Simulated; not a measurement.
Molecular dynamics of EuZn$_{2}$Ge$_{2}$ (part 1 of 7)

The run: molecular dynamics of EuZn$_{2}$Ge$_{2}$ (disordered cell, 15 atoms in the cell). Method and program: DFT PBEsol, scalar-relativistic, plane waves, PAW, spin-polarised.

The structure derives from a Materials Project entry. It belongs to a series of runs on one base structure; here: quench, thermostat set-point from 2760 to 300 K. Figures and captions count atoms from 1; the log counts them from 0 in places.

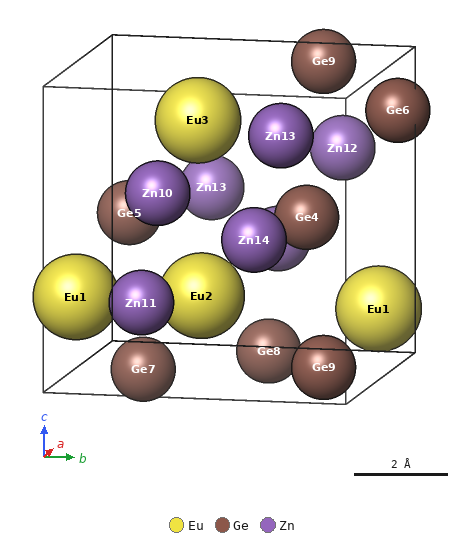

Fig. 1: The input geometry (spheres-only view of the cell of the calculation, seen at an oblique angle; atoms are numbered from 1 in the order of the input). An atom can appear more than once, as a periodic image.

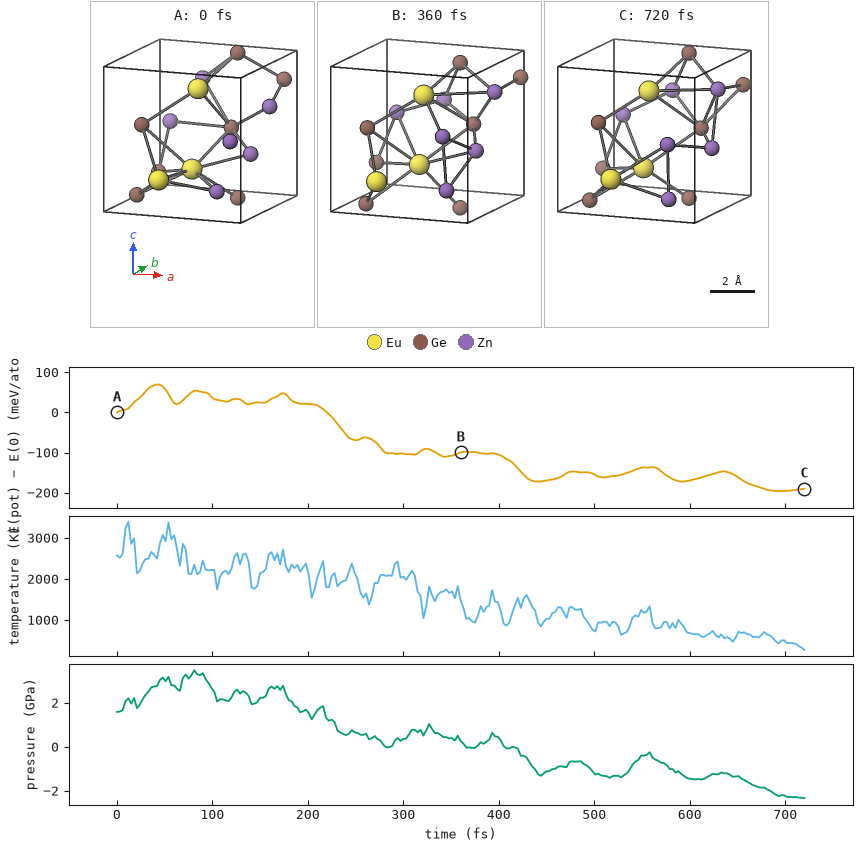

Fig. 2: Frames of the molecular dynamics (ball-and-stick, simulation cell, seen slightly off an axis) above the curves, on which the letters mark them. The trajectory kept here has 241 frames over 720 fs. The temperature starts at 2576 K, ranges from 270 to 3387 K and averages 909 K over the second half. The potential energy ends 189.8 meV/atom below its first value. With the common drift removed, the root-mean-square displacement is 0.56 Å, and Zn12 has moved furthest (0.92 Å).

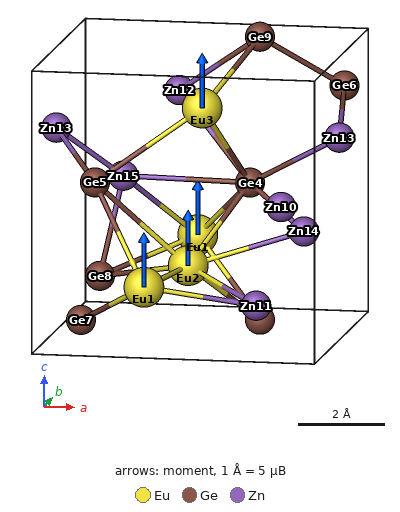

Fig. 3: Magnetic moments of the sites as blue arrows (ball-and-stick view of the cell of the calculation, seen slightly off an axis; atoms are numbered from 1 in the order of the input); small moments hardly show. The run is collinear, so the axis drawn is arbitrary. Site moments: Eu2 (6.70 μB); Eu3 (6.63 μB); Eu1 (6.60 μB). They are counted near the atoms and needn't add up to the moment of the cell.

The input that produced these results follows, with the program's output.

Input
```yaml
crystal:
  lattice:
    - [6.7380124395, 0.0, 0.0]
    - [0.0, 6.7380124395, 0.0]
    - [0.0, 0.0, 6.7380124395]
  atoms:
    - { symbol: Eu, position: [0.3936323824, 0.0181934429, 0.2467677376], spin: 7.43 }
    - { symbol: Eu, position: [0.4744505977, 0.4148454123, 0.2524042615], spin: 7.43 }
    - { symbol: Eu, position: [0.5286148718, 0.3904931332, 0.8155810056], spin: 7.43 }
    - { symbol: Ge, position: [0.6338721348, 0.7252912543, 0.493617653] }
    - { symbol: Ge, position: [0.1774028124, 0.244448225, 0.5676567881] }
    - { symbol: Ge, position: [0.922894971, 0.9605071488, 0.8032943941] }
    - { symbol: Ge, position: [0.1166131435, 0.3038890046, 0.0683164262] }
    - { symbol: Ge, position: [0.1041168485, 0.7214220002, 0.1460908638] }
    - { symbol: Ge, position: [0.659430634, 0.7754964165, 0.0006578095] }
    - { symbol: Zn, position: [0.8467341364, 0.1847057447, 0.5155039805] }
    - { symbol: Zn, position: [0.7652806514, 0.1493606527, 0.1705513032] }
    - { symbol: Zn, position: [0.3495115544, 0.9095755618, 0.7762480585] }
    - { symbol: Zn, position: [0.9807238709, 0.5610381405, 0.695439305] }
    - { symbol: Zn, position: [0.8678764295, 0.4980213459, 0.3714273357] }
    - { symbol: Zn, position: [0.1844472721, 0.7341662099, 0.5005179102] }
basis:
  ecutwfc: 420
kpoints:
  mp_grid: { grid: [1, 1, 1] }
hamiltonian:
  xc: pbesol
scf:
  occupations: { method: gaussian, width: 0.1 }
  lower_state_search: "off"
  convergence: { dr2_threshold: 1.0e-06 }
output:
  forces: true
  stress: true
  eigenvalues: true
  populations: true
magnetization:
  spin_polarized: true
md:
  timestep: 3.0
  n_steps: 240
  ensemble: nvt_langevin
  friction: 0.04
  temperature: 2760
  initial_velocities: maxwell_boltzmann
  seed: 965940
  temperature_schedule: [{ n_steps: 240, end_temperature: 300 }]
```

Launched with:
```bash
dft run input.yaml --threads 8 --pin off --max-ram 14336MiB --backend cpu --events-out ev --progress --plain --runs-dir out
```

Log
```
Warning: md: disabling space-group detection — thermal motion breaks the input geometry's symmetry, so no spatial operation reduces the k-mesh or symmetrises the density; time reversal is kept, so that k and −k are solved as one point where they differ and the mesh holds both, and exact exchange and, on two spinor components, a DFT+U term hold to it where the run has them: on two components no moment then forms, and a state that bears one, which a typed moment (crystal.atoms[].spin; refused beside efield: under a hybrid functional) reaches, can lie lower, under hf by electronvolts; crystal.symmetry.detect: false (a key that needs symmetry detection or time reversal refuses this as the deck is read) with time_reversal: false beside it drops time reversal too
Warning: scf.convergence.dr2_threshold = 1e-6 eV is looser than this run's default, which is 1e-7 eV or tighter. The error in the forces grows as the threshold's square root, so leave the key out unless less accurate forces are enough
Warning: output.stress: scf.convergence.dr2_threshold = 1e-6 eV is looser than the 1.5e-9 eV advised for a printed stress (1e-10 eV for each atom of the cell: 15). What an SCF threshold leaves in a stress goes as its square root, and in the free energy as the threshold itself, and one threshold admits the most on a small cell: of the crystals measured, under no hybrid functional and no lock of the moments, on runs that ended without the residual-converged pass, on stresses that held no estimate of that error, the worst erred by over 100 MPa in a component at 1e-7 eV an atom and by under 5 at 1e-10. Set scf.convergence.dr2_threshold to 1.5e-9 eV or tighter. The threshold is an SCF's pass mark: one that does not reach it within its budget of iterations ends unconverged, or closes short of it on a stop that the run arms, and scf.convergence.dr2_threshold's page says what that costs each kind of run
Eu: projections on atomic orbitals take those of the free atom [Kr 4d10] 4f7 5s2 5p6 5d0 6s2, of charge +0.00 (hamiltonian.pseudopotentials.projection_atoms); the dataset's partial waves leave at most 1.0e-3 of an orbital's norm unspanned inside its sphere
Engine: dft, aarch64-unknown-linux-gnu
Pseudopotentials: kind: paw
Pseudopotential: Eu, paw, valence charge 17, recommended cutoff 420 eV (normal), Eu.paw
Pseudopotential: Ge, paw, valence charge 14, recommended cutoff 420 eV (normal), Ge.paw
Pseudopotential: Zn, paw, valence charge 12, recommended cutoff 420 eV (normal), Zn.paw
Functional definition: PBEsol
  exchange = pbesol_x
  correlation = pbesol_c
Crystal: 15 atoms, lattice volume = 305.911 Å³
Basis set: ecut = 420 eV, 6031 PW (Γ), exchange–correlation on 96×96×96 points (8 copies of the dense FFT grid, shifted against one another)
Bands: 138, of which v1, the nominal top of the filled ones, is band 104 counted from 1 (103 counted from 0)
Symmetry: 1 space group operations
k-points: 1
Non-local potential: Eu, projectors of the file, l = 0: 3, l = 1: 2, l = 2: 2, l = 3: 3
Non-local potential: Ge, projectors of the file, l = 0: 2, l = 1: 2, l = 2: 3, l = 3: 1
Non-local potential: Zn, projectors of the file, l = 0: 2, l = 1: 2, l = 2: 3, l = 3: 1
PAW form: soft (Blöchl's): semilocal exchange-correlation on the pseudo side does not see the compensation charge
PAW frozen core: Eu, regenerated for the run's functional, and the local potential with it (the file was generated under x = pbe(κ = 0.804, μ = 0.2195149727645171), c = pbe(β = 0.06672455060314922))
PAW frozen core: Ge, regenerated for the run's functional, and the local potential with it (the file was generated under x = pbe(κ = 0.804, μ = 0.2195149727645171), c = pbe(β = 0.06672455060314922))
PAW frozen core: Zn, regenerated for the run's functional, and the local potential with it (the file was generated under x = pbe(κ = 0.804, μ = 0.2195149727645171), c = pbe(β = 0.06672455060314922))
PAW one-centre angular grid: Eu, 590 points (default); XC on 64 Gauss nodes
PAW one-centre angular grid: Ge, 590 points (default); XC on 64 Gauss nodes
PAW one-centre angular grid: Zn, 590 points (default); XC on 64 Gauss nodes
Initial density: superposition of atomic densities (chi_scale 0.1, normalization cell)
Starting moments: Σ|m| = 22.29 μB on 3 of 15 sites
Initial wavefunctions: pseudopotential atomic-orbital guess
Functional: x = pbesol(κ = 0.804, μ = 0.12345679012345678), c = pbesol(β = 0.046)
SCF iter   1: F=—  HF=-71204.432800 eV  |F-HF|=—  |Δ(HF+E_count)|=         —  Δρ=1.91e-1 (↑1.91e-1 ↓1.42e-1)  dr2=4.57e1  dr2_m=7.52e1  M=22.967 μB ∫|m|=23.528 μB  β_m=1.00  ethr=3.10e-3  ⟨swp⟩=6.0  Hψ=1112  notcnv=0
preconditioner: auto → Resta (q_TF=auto, 2.556 Å⁻¹)  ε∞=5.5  [insulator: Δε(μ)=0.301 eV  Ē_g=14.147 eV  σ=0.100 eV  W_gap=0.97  n_scr=80 (ndim 8)  ℏωp=30.1 eV  f_vac=0.000  D(μ)=1.19/eV (n_scr^D=0)  ε∞_Penn≈5.5]
spin=Collinear: Resta preconditioning applied to the charge; magnetization (m = ρ↑ − ρ↓) channel mixes plain (no charge-response kernel on spin).
SCF iter   2: F=—  HF=-71184.004015 eV  |F-HF|=—  |Δ(HF+E_count)|=    2.04e1  Δρ=4.74e-2 (↑4.74e-2 ↓2.27e-2)  dr2=1.17e1  dr2_m=1.19e0  M=20.984 μB ∫|m|=21.423 μB  β_m=0.30  ethr=3.10e-3  ⟨swp⟩=3.5  Hψ=685  notcnv=0  defer=39
preconditioner: auto → Kerker (q_TF=auto, 2.556 Å⁻¹)  [metal: Δε(μ)=0.028 eV  Ē_g=15.256 eV  σ=0.100 eV  W_gap=0.16  n_scr=80 (ndim 8)  ℏωp=30.1 eV  f_vac=0.000  D(μ)=14.94/eV (n_scr^D=146)]
spin=Collinear: Kerker preconditioning applied to the charge; magnetization (m = ρ↑ − ρ↓) channel mixes plain (no charge-response kernel on spin).
SCF iter   3: F=—  HF=-71194.471136 eV  |F-HF|=—  |Δ(HF+E_count)|=    1.05e1  Δρ=4.60e-2 (↑4.60e-2 ↓1.33e-2)  dr2=1.07e1  dr2_m=1.93e0  M=22.090 μB ∫|m|=22.395 μB  β_m=0.30  ethr=3.10e-3  ⟨swp⟩=3.5  Hψ=577  notcnv=0  defer=40
SCF iter   4: F=—  HF=-71199.830154 eV  |F-HF|=—  |Δ(HF+E_count)|=    5.36e0  Δρ=2.99e-2 (↑2.99e-2 ↓8.40e-3)  dr2=2.91e0  dr2_m=8.74e-1  M=21.867 μB ∫|m|=22.143 μB  β_m=0.30  ethr=3.10e-3  ⟨swp⟩=3.0  Hψ=660  notcnv=0  defer=41
SCF iter   5: F=—  HF=-71202.138297 eV  |F-HF|=—  |Δ(HF+E_count)|=    2.31e0  Δρ=4.25e-2 (↑4.25e-2 ↓5.83e-3)  dr2=6.86e0  dr2_m=1.28e0  M=20.971 μB ∫|m|=21.299 μB  β_m=0.30  ethr=1.41e-3  ⟨swp⟩=4.0  Hψ=672  notcnv=0  defer=38
SCF iter   6: F=—  HF=-71203.703731 eV  |F-HF|=—  |Δ(HF+E_count)|=    1.57e0  Δρ=8.26e-2 (↑8.26e-2 ↓7.03e-3)  dr2=2.73e1  dr2_m=4.51e0  M=20.169 μB ∫|m|=20.503 μB  β_m=0.30  ethr=1.41e-3  ⟨swp⟩=3.0  Hψ=613  notcnv=0  defer=40
SCF iter   7: F=—  HF=-71203.869775 eV  |F-HF|=—  |Δ(HF+E_count)|=   1.66e-1  Δρ=4.42e-2 (↑4.42e-2 ↓1.20e-2)  dr2=5.11e0  dr2_m=1.98e0  M=21.077 μB ∫|m|=21.395 μB  β_m=0.30  ethr=1.41e-3  ⟨swp⟩=4.0  Hψ=575  notcnv=0  defer=41
SCF iter   8: F=—  HF=-71205.187926 eV  |F-HF|=—  |Δ(HF+E_count)|=    1.32e0  Δρ=4.56e-2 (↑4.56e-2 ↓6.40e-3)  dr2=5.40e0  dr2_m=1.83e0  M=21.934 μB ∫|m|=22.182 μB  β_m=1.00  ethr=1.41e-3  ⟨swp⟩=3.5  Hψ=669  notcnv=0  defer=36
SCF iter   9: F=—  HF=-71204.478974 eV  |F-HF|=—  |Δ(HF+E_count)|=   7.09e-1  Δρ=2.57e-2 (↑2.57e-2 ↓3.13e-3)  dr2=2.35e0  dr2_m=4.35e-1  M=21.890 μB ∫|m|=22.108 μB  β_m=1.00  ethr=1.41e-3  ⟨swp⟩=3.0  Hψ=470  notcnv=0  defer=36
SCF iter  10: F=—  HF=-71204.261101 eV  |F-HF|=—  |Δ(HF+E_count)|=   2.18e-1  Δρ=1.16e-2 (↑1.16e-2 ↓2.22e-3)  dr2=5.46e-1  dr2_m=8.28e-2  M=21.664 μB ∫|m|=21.890 μB  β_m=0.30  ethr=1.14e-3  ⟨swp⟩=2.5  Hψ=381  notcnv=0  defer=40
Mixer restart at iter 10: flushing history
spin-set hold released at iteration 10 (site moments contracting): the magnetisation degrees of freedom join the quasi-Newton model from the next iteration; the mixer history was flushed
SCF iter  11: F=—  HF=-71204.269737 eV  |F-HF|=—  |Δ(HF+E_count)|=   8.64e-3  Δρ=1.87e-2 (↑1.87e-2 ↓2.24e-3)  dr2=1.04e0  dr2_m=2.72e-1  M=21.064 μB ∫|m|=21.342 μB  β_m=0.18  ethr=2.64e-4  ⟨swp⟩=3.5  Hψ=563  notcnv=0  defer=41
SCF iter  12: F=—  HF=-71204.237693 eV  |F-HF|=—  |Δ(HF+E_count)|=   3.20e-2  Δρ=6.24e-3 (↑6.24e-3 ↓1.73e-3)  dr2=1.60e-1  dr2_m=2.87e-2  M=21.392 μB ∫|m|=21.660 μB  β_m=0.18  ethr=2.64e-4  ⟨swp⟩=3.0  Hψ=303  notcnv=0  defer=41
SCF iter  13: F=—  HF=-71204.236041 eV  |F-HF|=—  |Δ(HF+E_count)|=   1.65e-3  Δρ=3.70e-3 (↑3.70e-3 ↓1.46e-3)  dr2=7.23e-2  dr2_m=8.53e-3  M=21.457 μB ∫|m|=21.717 μB  β_m=0.11  ethr=7.73e-5  ⟨swp⟩=1.5  Hψ=329  notcnv=0  defer=41
SCF iter  14: F=—  HF=-71204.239385 eV  |F-HF|=—  |Δ(HF+E_count)|=   3.34e-3  Δρ=3.20e-3 (↑3.20e-3 ↓1.20e-3)  dr2=2.86e-2  dr2_m=1.09e-2  M=21.299 μB ∫|m|=21.589 μB  β_m=0.16  ethr=3.49e-5  ⟨swp⟩=2.5  Hψ=279  notcnv=0  defer=41
SCF iter  15: F=—  HF=-71204.246441 eV  |F-HF|=—  |Δ(HF+E_count)|=   7.06e-3  Δρ=6.46e-3 (↑6.46e-3 ↓8.19e-4)  dr2=1.23e-1  dr2_m=3.27e-2  M=21.212 μB ∫|m|=21.532 μB  β_m=0.58  ethr=1.38e-5  ⟨swp⟩=3.0  Hψ=334  notcnv=0  defer=41  recentre
SCF iter  16: F=—  HF=-71204.246355 eV  |F-HF|=—  |Δ(HF+E_count)|=   8.59e-5  Δρ=3.43e-3 (↑3.43e-3 ↓3.76e-4)  dr2=4.37e-2  dr2_m=7.73e-3  M=21.342 μB ∫|m|=21.659 μB  β_m=0.49  ethr=1.38e-5  ⟨swp⟩=3.0  Hψ=474  notcnv=0  defer=41
SCF iter  17: F=—  HF=-71204.244879 eV  |F-HF|=—  |Δ(HF+E_count)|=   1.48e-3  Δρ=2.47e-3 (↑2.47e-3 ↓2.13e-4)  dr2=2.24e-2  dr2_m=4.17e-3  M=21.298 μB ∫|m|=21.634 μB  β_m=0.75  ethr=1.38e-5  ⟨swp⟩=1.0  Hψ=318  notcnv=0  defer=41
SCF iter  18: F=—  HF=-71204.244131 eV  |F-HF|=—  |Δ(HF+E_count)|=   7.47e-4  Δρ=1.20e-3 (↑1.20e-3 ↓6.31e-5)  dr2=5.23e-3  dr2_m=1.01e-3  M=21.266 μB ∫|m|=21.630 μB  β_m=0.87  ethr=1.08e-5  ⟨swp⟩=2.5  Hψ=249  notcnv=0  defer=41
SCF iter  19: F=—  HF=-71204.244000 eV  |F-HF|=—  |Δ(HF+E_count)|=   1.31e-4  Δρ=7.05e-4 (↑7.05e-4 ↓5.35e-5)  dr2=1.86e-3  dr2_m=3.49e-4  M=21.245 μB ∫|m|=21.620 μB  β_m=0.87  ethr=2.53e-6  ⟨swp⟩=1.0  Hψ=235  notcnv=0  defer=41
SCF iter  20: F=—  HF=-71204.244027 eV  |F-HF|=—  |Δ(HF+E_count)|=   2.65e-5  Δρ=6.14e-4 (↑6.14e-4 ↓7.31e-5)  dr2=1.22e-3  dr2_m=2.63e-4  M=21.229 μB ∫|m|=21.611 μB  β_m=0.66  ethr=8.97e-7  ⟨swp⟩=2.0  Hψ=370  notcnv=0  defer=41
SCF iter  21: F=—  HF=-71204.243953 eV  |F-HF|=—  |Δ(HF+E_count)|=   7.33e-5  Δρ=2.94e-4 (↑2.94e-4 ↓2.22e-5)  dr2=3.08e-4  dr2_m=6.12e-5  M=21.228 μB ∫|m|=21.615 μB  β_m=0.51  ethr=5.88e-7  ⟨swp⟩=1.5  Hψ=240  notcnv=0  defer=41
SCF iter  22: F=—  HF=-71204.243960 eV  |F-HF|=—  |Δ(HF+E_count)|=   6.71e-6  Δρ=5.77e-5 (↑5.77e-5 ↓1.64e-5)  dr2=1.38e-5  dr2_m=2.48e-6  M=21.223 μB ∫|m|=21.614 μB  β_m=0.43  ethr=1.49e-7  ⟨swp⟩=1.0  Hψ=258  notcnv=0  defer=41
SCF iter  23: F=—  HF=-71204.243961 eV  |F-HF|=—  |Δ(HF+E_count)|=   1.38e-6  Δρ=4.26e-5 (↑4.26e-5 ↓1.07e-5)  dr2=6.76e-6  dr2_m=1.45e-6  M=21.222 μB ∫|m|=21.614 μB  β_m=0.39  ethr=6.68e-9  ⟨swp⟩=2.0  Hψ=271  notcnv=0  defer=41
SCF iter  24: F=—  HF=-71204.243962 eV  |F-HF|=—  |Δ(HF+E_count)|=   3.10e-7  Δρ=3.18e-5 (↑3.18e-5 ↓8.89e-6)  dr2=3.97e-6  dr2_m=8.11e-7  M=21.221 μB ∫|m|=21.614 μB  β_m=0.36  ethr=3.26e-9  ⟨swp⟩=1.5  Hψ=241  notcnv=0  defer=41
SCF iter  25: F=-71204.243962 eV  HF=-71204.243962 eV  |F-HF|=1.40e-7  |Δ(HF+E_count)|=   2.70e-7  Δρ=6.81e-6 (↑6.81e-6 ↓4.75e-6)  dr2=2.98e-7  dr2_m=6.23e-8  M=21.220 μB ∫|m|=21.614 μB  ethr=4.83e-10  ⟨swp⟩=12.0  Hψ=1602  notcnv=0
SCF 1 converged in 25 iterations: F = -71204.243962 eV  dr2 = 2.98e-7
  greatest PAW one-centre occupation: 1.001 electrons in one spin orbital (limit 2), on the Eu atom at site 1 (counted from 0), in its partial waves of l = 0
md step     0: t =     0.00 fs  T =  2576.0 K (target 2760.0 K)  F+E_penalty+E_count = -71204.24396191 eV  E_kin = 4.994606 eV  P_inst = 1.5914 GPa  (25 SCF iters)
Initial density: handed on by an earlier stage of this run
Starting moments: Σ|m| = 22.29 μB on 3 of 15 sites; this step starts from the density that it was given
Initial wavefunctions: those handed on with the density
iter 1 solved again at ethr=1.39e-5 eV; its pass at ethr=3.10e-3 eV (dr2=2.88e-2 eV) is discarded
```

Cost: the PBEsol dynamics run behind this (15 atoms in its input) took 9.4 min of wall time on 8 threads of Arm Neoverse V1, with a peak memory of 0.76 GiB. The host was shared with other jobs. The program was a development build.
